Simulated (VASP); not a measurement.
# Density of states of HfSiO₄

Hafnon (HfSiO₄) (space group I4₁/amd, No. 141); a = 6.506 Å and c = 5.919 Å. Computed with LDA in VASP (8 × 8 × 8 k-points). The cell was relaxed with LDA. Zero is the top of the valence band.

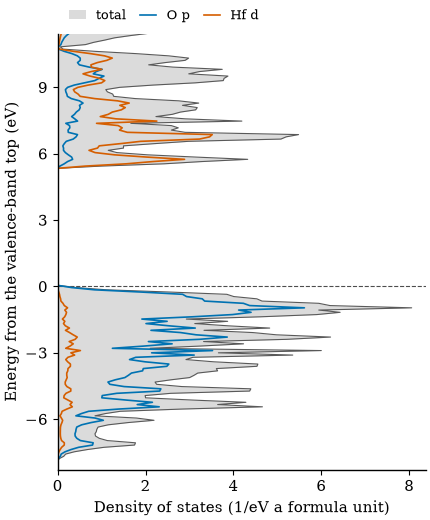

**How wide is the gap?** 5.42 eV.

**Which orbitals make up the uppermost eV of the valence band?** Mostly O p (about 70 %).

**What makes up the first eV above the gap?** Mostly Hf d (about 65 %).

Gaps from LDA tend to be too small. The curves by orbital and the shares of the total count only what lies inside spheres round the atoms; the rest lies between them. Spin–orbit coupling is left out.

Cost of the run (VASP, SCF and DOS, LDA, HfSiO4, 12 atoms, k-mesh 8×8×8, cutoff 520 eV): 66 s of wall time on 8 MPI ranks of Intel Xeon Platinum 8259CL at 2.50GHz (Skylake/Cascade Lake), shared host.
